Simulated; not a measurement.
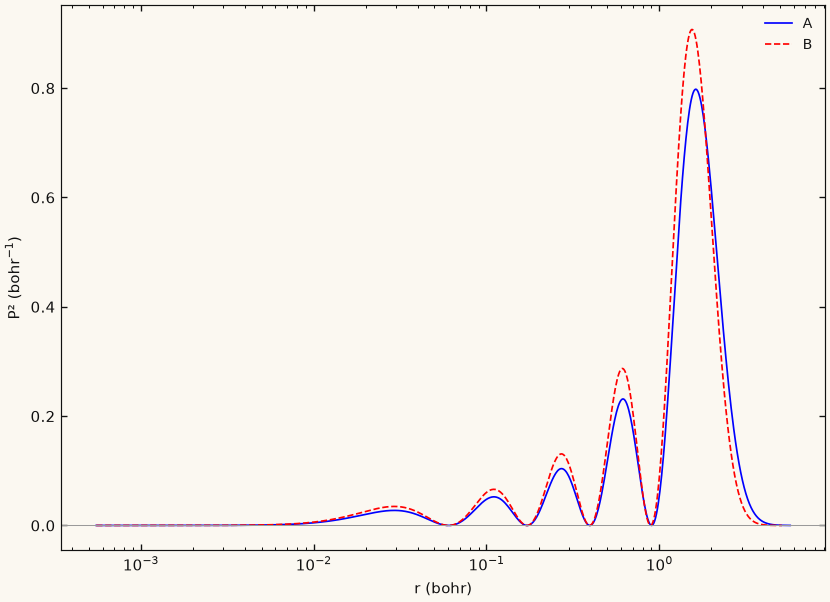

Two charge states of protactinium were computed: Pa³⁺ in [Xe] 4f14 5d9 5f3 6s2 6p6 (high spin); Pa⁶⁺ in [Xe] 4f14 5d9 6s2 6p6 (high spin). Level of theory: scalar-relativistic Kohn-Sham, PBEsol, spin-polarised, spherical densities, finite nucleus. Computed with the in-house radial solver.

The plot shows P² of the 6p up orbital in both runs (large components where relativistic).

**Assign A and B.**

A is Pa³⁺ in [Xe] 4f14 5d9 5f3 6s2 6p6 (high spin) (⟨r⟩ = 1.80 bohr, eigenvalue −45.7 eV); B is Pa⁶⁺ in [Xe] 4f14 5d9 6s2 6p6 (high spin) (⟨r⟩ = 1.65 bohr, eigenvalue −85.1 eV). Fewer electrons screen less, so the orbital shrinks.

Time and hardware: of two timed runs behind this, the shorter took 0.26 s of wall time and the longer 0.3 s, on one thread (processor not recorded).
